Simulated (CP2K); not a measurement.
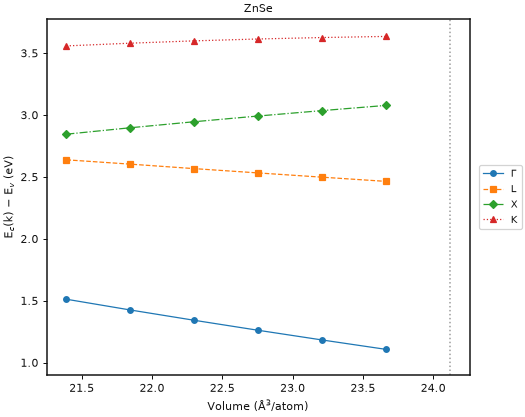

Lowest conduction level at each named k point, counted from the valence-band top at Γ. One run is left out (dotted line).

System: zincblende ZnSe, space group F-43m, 2 atoms in the primitive cell. The cell is scaled uniformly. Level of theory: PBE, POTENTIAL_UZH Se GTH-PBE-q6, Zn GTH-PBE-q12; TZVP-MOLOPT-PBE-GTH basis, no spin polarisation, no spin-orbit coupling, 8×8×8 k mesh, Fermi-Dirac smearing of 0.05 eV; code CP2K 2026.2.

| volume | Γ (eV) | L (eV) | X (eV) | K (eV) |
| --- | --- | --- | --- | --- |
| 21.39 Å³/atom | 1.51 | 2.64 | 2.84 | 3.56 |
| 21.85 Å³/atom | 1.42 | 2.60 | 2.90 | 3.58 |
| 22.30 Å³/atom | 1.34 | 2.57 | 2.94 | 3.60 |
| 22.76 Å³/atom | 1.26 | 2.53 | 2.99 | 3.61 |
| 23.21 Å³/atom | 1.18 | 2.50 | 3.03 | 3.62 |
| 23.67 Å³/atom | 1.11 | 2.46 | 3.08 | 3.63 |

What does the missing run, at 24.12 Å³/atom, give?

Fits through the other points against the logarithm of the volume give 1.03 eV at Γ, 2.43 eV at L, 3.12 eV at X and 3.65 eV at K (straight lines). The run itself gives 1.03, 2.43, 3.12 and 3.64 eV, within 0.01 eV of the estimates.

The basis of atomic orbitals isn't converged, which shifts gaps and empty levels. Spin-orbit coupling is left out, which matters for Se. LDA, GGA and most meta-GGA functionals understate gaps.

Time and hardware: 7 timed runs behind this (PBE single point; inputs of 2 atoms) took 72 s to 1.7 min of wall time each (median 88 s), on one thread of Arm Neoverse N1. Launch command of the longest: `OMP_NUM_THREADS=1 cp2k.psmp -i znse_scf.inp -o znse_scf.out`. The hosts were shared, so the times are rough.
